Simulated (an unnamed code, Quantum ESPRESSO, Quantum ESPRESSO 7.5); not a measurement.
# V(110), 5 layers: vacuum level and surface dipole

Aim: the work function of each face of V(110), 5 layers, and how it moves with functional, pseudopotentials and boundary condition.

Method: plane-wave DFT, PBE, GBRV ultrasoft pseudopotentials (cross-check by the unnamed code with PAW datasets), in Quantum ESPRESSO 7.5.

**What experiment says.**

“Anisotropic work function of elemental crystals” (2019, arxiv:1902.07811) quotes from earlier work for V (polycrystalline sample, no single face): work function, loosely compared (polycrystalline sample, no single face) 4.3 eV.

### Step 1. The structure

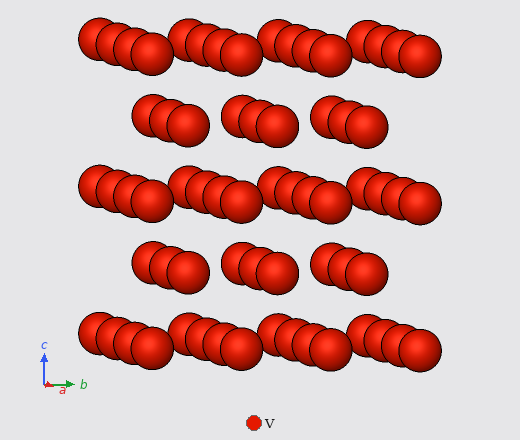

The cell as given, from the side, with the c axis up (vanadium red). 3×3×1 cells are drawn. Some periodic images of atoms are drawn too.

The cell holds 5 atoms: 5 V. Its edges and angles: a = 2.615 Å, b = 2.615 Å, c = 24.542 Å, α = 90.0°, β = 90.0°, γ = 70.5°. It derives from V. Vacuum lies along c.

This run has no spin polarisation, although V can carry a moment. A spin-polarised state was not tried and may lie lower.

### Step 2. Relaxation with pw.x

BFGS moves the free atoms until their forces fall under forc_conv_thr; those flagged 0 0 0 are held.

File relax.in:

```
&control
  prefix = 'relax'
  outdir = './out'
  pseudo_dir = './pseudo'
  nstep = 40
  forc_conv_thr = 0.001
  calculation = 'relax'
/
&system
  ibrav = 0
  nat = 5
  ntyp = 1
  ecutwfc = 40
  ecutrho = 200
  occupations = 'smearing'
  smearing = 'mv'
  degauss = 0.02
/
&electrons
  conv_thr = 1e-07
  mixing_beta = 0.4
  electron_maxstep = 120
  mixing_mode = 'local-TF'
/
&ions
/
ATOMIC_SPECIES
  V   50.9415  v_pbe_v1.4.uspp.F.UPF
CELL_PARAMETERS angstrom
  2.13546247918337 -1.51000000000000 0.00000000000000
  2.13546247918337 1.51000000000000 0.00000000000000
  0.00000000000000 0.00000000000000 24.54184991673349
ATOMIC_POSITIONS crystal
  V   0.000000000000 0.000000000000 0.325973796887
  V   0.500000000000 0.500000000000 0.412986898444
  V   0.000000000000 0.000000000000 0.500000000000 0 0 0
  V   0.500000000000 0.500000000000 0.587013101556
  V   0.000000000000 0.000000000000 0.674026203113
K_POINTS automatic
  12 12 1 0 0 0
```

Command:

```console
> OMP_NUM_THREADS=1 mpirun -n 4 pw.x -nk 4 -in relax.in > relax.out
```

The log of the run:

```text
Program PWSCF v.7.5 starts
[citation notice left out]

     Parallel version (MPI & OpenMP), running on       4 processor cores
     Number of MPI processes:                 4
     Threads/MPI process:                     1

     MPI processes distributed on     1 nodes
[...]
Current dimensions of program PWSCF are:
     Max number of different atomic species (ntypx) = 10
     Max number of k-points (npk) =  40000
     Max angular momentum in pseudopotentials (lmaxx) =  4
     Message from routine setup:
     using ibrav=0 with symmetry is DISCOURAGED, use correct ibrav instead

     K-points division:     npool     =       4
     Subspace diagonalization in iterative solution of the eigenvalue problem:
     a serial algorithm will be used

     G-vector sticks info
     --------------------
     sticks:   dense  smooth     PW     G-vecs:    dense   smooth      PW
     Sum         367     283     99                50951    36277    7155

     Using Slab Decomposition

     bravais-lattice index     =            0
     lattice parameter (alat)  =       4.9424  a.u.
     unit-cell volume          =    1068.0775 (a.u.)^3
     number of atoms/cell      =            5
     number of atomic types    =            1
     number of electrons       =        65.00
     number of Kohn-Sham states=           40
     kinetic-energy cutoff     =      40.0000  Ry
     charge density cutoff     =     200.0000  Ry
     scf convergence threshold =      1.0E-07
     mixing beta               =       0.4000
     number of iterations used =            8  local-TF  mixing
     energy convergence thresh.=      1.0E-04
     force convergence thresh. =      1.0E-03
     Exchange-correlation=  SLA  PW   PBX  PBC
                           (   1   4   3   4   0   0   0)
     nstep                     =           40

     celldm(1)=   4.942384  celldm(2)=   0.000000  celldm(3)=   0.000000
     celldm(4)=   0.000000  celldm(5)=   0.000000  celldm(6)=   0.000000

     crystal axes: (cart. coord. in units of alat)
               a(1) = (   0.816497  -0.577350   0.000000 )
               a(2) = (   0.816497   0.577350   0.000000 )
               a(3) = (   0.000000   0.000000   9.383605 )

     reciprocal axes: (cart. coord. in units 2 pi/alat)
               b(1) = (  0.612372 -0.866025  0.000000 )
               b(2) = (  0.612372  0.866025 -0.000000 )
               b(3) = ( -0.000000  0.000000  0.106569 )

     PseudoPot. # 1 for V  read from file:
     ./pseudo/v_pbe_v1.4.uspp.F.UPF
     Pseudo is Ultrasoft + core correction, Zval = 13.0
     Generated by new atomic code, or converted to UPF format
     Using radial grid of  853 points,  6 beta functions with:
                l(1) =   0
                l(2) =   0
                l(3) =   1
                l(4) =   1
                l(5) =   2
                l(6) =   2
     Q(r) pseudized with  8 coefficients,  rinner =    1.100   1.100   1.100
                                                       1.100   1.100

     atomic species   valence    mass     pseudopotential
     V                13.00    50.94150     V ( 1.00)

      8 Sym. Ops., with inversion, found

   Cartesian axes

     site n.     atom                  positions (alat units)
         1        V      tau(   1) = (   0.0000000   0.0000000   3.0588094  )
         2        V      tau(   2) = (   0.8164966   0.0000000   3.8753060  )
         3        V      tau(   3) = (   0.0000000   0.0000000   4.6918025  )
         4        V      tau(   4) = (   0.8164966   0.0000000   5.5082991  )
         5        V      tau(   5) = (   0.0000000   0.0000000   6.3247957  )

     number of k points=    43  Marzari-Vanderbilt smearing, width (Ry)=  0.0200
                       cart. coord. in units 2pi/alat
        k(    1) = (   0.0000000   0.0000000   0.0000000), wk =   0.0138889
        k(    2) = (   0.0510310   0.0721688   0.0000000), wk =   0.0555556
        k(    3) = (   0.1020621   0.1443376   0.0000000), wk =   0.0555556
        k(    4) = (   0.1530931   0.2165064   0.0000000), wk =   0.0555556
        k(    5) = (   0.2041241   0.2886751   0.0000000), wk =   0.0555556
        k(    6) = (   0.2551552   0.3608439   0.0000000), wk =   0.0555556
        k(    7) = (  -0.3061862  -0.4330127   0.0000000), wk =   0.0277778
        k(    8) = (   0.1020621   0.0000000   0.0000000), wk =   0.0277778
        k(    9) = (   0.1530931   0.0721688   0.0000000), wk =   0.0555556
        k(   10) = (   0.2041241   0.1443376   0.0000000), wk =   0.0555556
[...]
k(   43) = (  -0.6123724   0.0000000   0.0000000), wk =   0.0138889

     Dense  grid:    50951 G-vectors     FFT dimensions: (  24,  24, 216)

     Smooth grid:    36277 G-vectors     FFT dimensions: (  20,  20, 192)

     Estimated max dynamical RAM per process >     109.52 MB

     Estimated total dynamical RAM >     400.78 MB

     Check: negative core charge=   -0.000004

     Initial potential from superposition of free atoms

     starting charge      64.9939, renormalised to      65.0000

     negative rho (up, down):  6.832E-03 0.000E+00
     Starting wfcs are   50 randomized atomic wfcs

     total cpu time spent up to now is        1.2 secs

     per-process dynamical memory:    67.4 Mb

     Self-consistent Calculation

     iteration #  1     ecut=    40.00 Ry     beta= 0.40
     Davidson diagonalization with overlap
     ethr =  1.00E-02,  avg # of iterations =  2.7

     negative rho (up, down):  7.804E-03 0.000E+00

     total cpu time spent up to now is        3.9 secs

     total energy              =    -725.16763038 Ry
     estimated scf accuracy    <       9.42155865 Ry

     iteration #  2     ecut=    40.00 Ry     beta= 0.40
[...]
negative rho (up, down):  8.059E-03 0.000E+00

[...]
total energy              =    -725.24780065 Ry
     estimated scf accuracy    <       0.69166372 Ry

     iteration #  3     ecut=    40.00 Ry     beta= 0.40
[...]
negative rho (up, down):  9.924E-03 0.000E+00

[...]
total energy              =    -725.10772910 Ry
     estimated scf accuracy    <       1.36801254 Ry

     iteration #  4     ecut=    40.00 Ry     beta= 0.40
[...]
negative rho (up, down):  8.995E-03 0.000E+00

[...]
total energy              =    -725.20561741 Ry
     estimated scf accuracy    <       1.24259689 Ry

     iteration #  5     ecut=    40.00 Ry     beta= 0.40
[...]
new trust radius        =       0.0229242861 bohr
     new conv_thr            =       0.0000001000 Ry

ATOMIC_POSITIONS (crystal)
V                0.0000000000        0.0000000000        0.3264680958
V                0.5000000000        0.5000000000        0.4127054261
V                0.0000000000        0.0000000000        0.5000000000    0   0   0
V                0.5000000000        0.5000000000        0.5872945739
V                0.0000000000        0.0000000000        0.6735319042

[...]
NEW-OLD atomic charge density approx. for the potential

     Check: negative core charge=   -0.000004

     negative rho (up, down):  9.378E-03 0.000E+00

     total cpu time spent up to now is       53.5 secs

     per-process dynamical memory:    72.8 Mb

     Self-consistent Calculation

     iteration #  1     ecut=    40.00 Ry     beta= 0.40
     Davidson diagonalization with overlap
     ethr =  1.00E-06,  avg # of iterations =  6.4

     negative rho (up, down):  9.336E-03 0.000E+00

     total cpu time spent up to now is       58.7 secs

     total energy              =    -725.22074877 Ry
     estimated scf accuracy    <       0.00300276 Ry

[...]
iteration # 10     ecut=    40.00 Ry     beta= 0.40
[...]
negative rho (up, down):  9.331E-03 0.000E+00

[...]
End of self-consistent calculation

[...]
the Fermi energy is     4.5131 ev

!    total energy              =    -725.22090777 Ry
     estimated scf accuracy    <          5.5E-09 Ry
     smearing contrib. (-TS)   =       0.00209830 Ry
     internal energy E=F+TS    =    -725.22300607 Ry

     The total energy is F=E-TS. E is the sum of the following terms:
     one-electron contribution =   -6058.10568239 Ry
     hartree contribution      =    3030.77288226 Ry
     xc contribution           =     -97.92698526 Ry
     ewald contribution        =    2400.03677931 Ry

     convergence has been achieved in  10 iterations

     negative rho (up, down):  9.331E-03 0.000E+00

     Forces acting on atoms (cartesian axes, Ry/au):

     atom    1 type  1   force =     0.00000000    0.00000000    0.02136447
     atom    2 type  1   force =     0.00000000    0.00000000   -0.01096417
     atom    3 type  1   force =     0.00000000    0.00000000    0.00000000
     atom    4 type  1   force =     0.00000000    0.00000000    0.01096417
     atom    5 type  1   force =     0.00000000    0.00000000   -0.02136447

     Total force =     0.033960     Total SCF correction =     0.000204
     Energy error            =      1.3E-03 Ry
     Gradient error          =      2.1E-02 Ry/Bohr

     number of scf cycles    =   2
     number of bfgs steps    =   1

     energy             old  =    -725.2195790862 Ry
     energy             new  =    -725.2209077729 Ry

     CASE: energy            _new < energy            _old

     WARNING: bfgs curvature condition failed, Theta= 0.880
     new trust radius        =       0.0252167147 bohr
     new conv_thr            =       0.0000000133 Ry

ATOMIC_POSITIONS (crystal)
V                0.0000000000        0.0000000000        0.3270118246
V                0.5000000000        0.5000000000        0.4124196776
V                0.0000000000        0.0000000000        0.5000000000    0   0   0
V                0.5000000000        0.5000000000        0.5875803224
V                0.0000000000        0.0000000000        0.6729881754

[...]
NEW-OLD atomic charge density approx. for the potential

     Check: negative core charge=   -0.000004

     negative rho (up, down):  9.853E-03 0.000E+00

     total cpu time spent up to now is       81.1 secs

     per-process dynamical memory:    72.8 Mb

     Self-consistent Calculation

     iteration #  1     ecut=    40.00 Ry     beta= 0.40
     Davidson diagonalization with overlap
     ethr =  1.00E-06,  avg # of iterations =  6.6

     negative rho (up, down):  9.813E-03 0.000E+00

     total cpu time spent up to now is       86.4 secs

     total energy              =    -725.22202023 Ry
     estimated scf accuracy    <       0.00327820 Ry

[...]
iteration # 15     ecut=    40.00 Ry     beta= 0.40
[...]
negative rho (up, down):  9.829E-03 0.000E+00

[...]
End of self-consistent calculation

[...]
the Fermi energy is     4.5180 ev

!    total energy              =    -725.22220026 Ry
     estimated scf accuracy    <          1.5E-10 Ry
     smearing contrib. (-TS)   =       0.00206712 Ry
     internal energy E=F+TS    =    -725.22426738 Ry

     The total energy is F=E-TS. E is the sum of the following terms:
     one-electron contribution =   -6073.55976784 Ry
     hartree contribution      =    3038.51363255 Ry
     xc contribution           =     -97.93908708 Ry
     ewald contribution        =    2407.76095499 Ry

     convergence has been achieved in  15 iterations

     negative rho (up, down):  9.829E-03 0.000E+00

     Forces acting on atoms (cartesian axes, Ry/au):

     atom    1 type  1   force =     0.00000000    0.00000000    0.01954034
     atom    2 type  1   force =     0.00000000    0.00000000   -0.00863291
     atom    3 type  1   force =     0.00000000    0.00000000    0.00000000
     atom    4 type  1   force =     0.00000000    0.00000000    0.00863291
     atom    5 type  1   force =     0.00000000    0.00000000   -0.01954034

     Total force =     0.030211     Total SCF correction =     0.000035
     Energy error            =      1.3E-03 Ry
     Gradient error          =      2.0E-02 Ry/Bohr

     number of scf cycles    =   3
     number of bfgs steps    =   2

     energy             old  =    -725.2209077729 Ry
     energy             new  =    -725.2222002590 Ry

     CASE: energy            _new < energy            _old

     new trust radius        =       0.0378250721 bohr
     new conv_thr            =       0.0000000129 Ry

ATOMIC_POSITIONS (crystal)
V                0.0000000000        0.0000000000        0.3278274178
V                0.5000000000        0.5000000000        0.4120392268
V                0.0000000000        0.0000000000        0.5000000000    0   0   0
V                0.5000000000        0.5000000000        0.5879607732
V                0.0000000000        0.0000000000        0.6721725822

[...]
NEW-OLD atomic charge density approx. for the potential

     Check: negative core charge=   -0.000004

     negative rho (up, down):  1.116E-02 0.000E+00

     total cpu time spent up to now is      120.9 secs

     per-process dynamical memory:    72.8 Mb

     Self-consistent Calculation

     iteration #  1     ecut=    40.00 Ry     beta= 0.40
     Davidson diagonalization with overlap
     ethr =  1.00E-06,  avg # of iterations =  7.9

     negative rho (up, down):  1.110E-02 0.000E+00

     total cpu time spent up to now is      126.9 secs

     total energy              =    -725.22338321 Ry
     estimated scf accuracy    <       0.00709592 Ry

[...]
iteration # 16     ecut=    40.00 Ry     beta= 0.40
[...]
negative rho (up, down):  1.112E-02 0.000E+00

[...]
End of self-consistent calculation

[...]
the Fermi energy is     4.5383 ev

!    total energy              =    -725.22804221 Ry
     estimated scf accuracy    <          2.7E-09 Ry
     smearing contrib. (-TS)   =       0.00242591 Ry
     internal energy E=F+TS    =    -725.23046812 Ry

     The total energy is F=E-TS. E is the sum of the following terms:
     one-electron contribution =   -6300.55322543 Ry
     hartree contribution      =    3152.14150152 Ry
     xc contribution           =     -98.07412679 Ry
     ewald contribution        =    2521.25538258 Ry

     convergence has been achieved in  11 iterations

     negative rho (up, down):  1.087E-02 0.000E+00

     Forces acting on atoms (ca
```

Elapsed: 8.7 min, on 4 MPI ranks of Arm Neoverse V2, shared host; peak memory 0.57 GiB; 35 min of CPU time.

Step by step:

| step | energy less that of the first step (eV) | largest force (eV/Å) |
| --- | --- | --- |
| 1 | 0.0000 | 0.5894 |
| 2 | -0.0181 | 0.5493 |
| 3 | -0.0357 | 0.5024 |
| 4 | -0.0576 | 0.4246 |
| 5 | -0.0805 | 0.2905 |
| 6 | -0.0931 | 0.2632 |
| 7 | -0.0957 | 0.2390 |
| 8 | -0.0986 | 0.2192 |
| 9 | -0.1029 | 0.1973 |
| 10 | -0.1085 | 0.1679 |
| 11 | -0.1151 | 0.1245 |
| 12 | -0.1214 | 0.0574 |
| 13 | -0.1231 | 0.0061 |
| 14 | -0.1231 | 0.0004 |

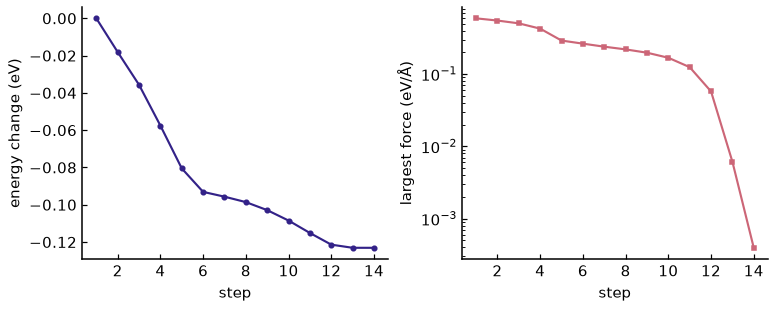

Energy and largest force along the relaxation.

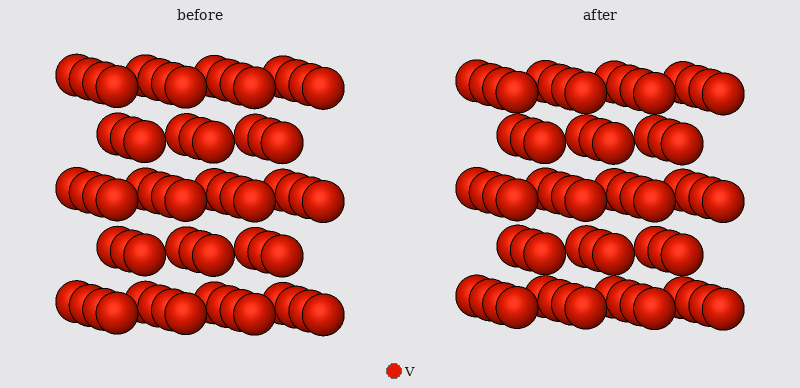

Before and after, at one scale.

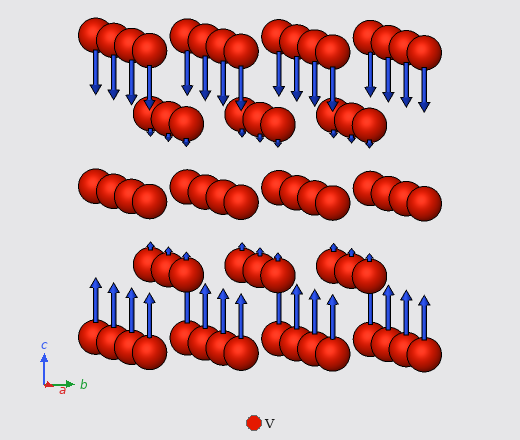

Displacements in the relaxation, exaggerated; the longest in the cell stands for 0.21 Å. 3×3×1 cells are drawn. Some periodic images of atoms are drawn too.

The atoms that moved most (Å):

| atom | dx | dy | dz | length |
| --- | --- | --- | --- | --- |
| V1 | 0.000 | 0.000 | 0.211 | 0.211 |
| V5 | 0.000 | 0.000 | -0.211 | 0.211 |
| V4 | 0.000 | 0.000 | -0.042 | 0.042 |
| V2 | 0.000 | 0.000 | 0.042 | 0.042 |

The relaxation lowers the energy by 25 meV an atom. On the free atoms the largest force ends at 0.000 eV/Å.

Numbers from this step:

```
free energy  : -9867.2381 eV
Fermi energy : 4.519 eV
```

(Part 1 of 5 ends here.)

[Logs are printed without paths, hosts, clocks, repeated set-up lines and the standing remarks that a program may print on its own settings, such as how far it seeks lower states.]

[Hosts, paths, dates, database ids (printed as entryN), source tags and the programs' standing remarks are cut or masked in the printed files.]

[Maps of the electrostatic potential energy from the unnamed code leave out the sawtooth potential of an applied field or a dipole correction, so their vacuum need not be flat; planar profiles and work functions include it.]
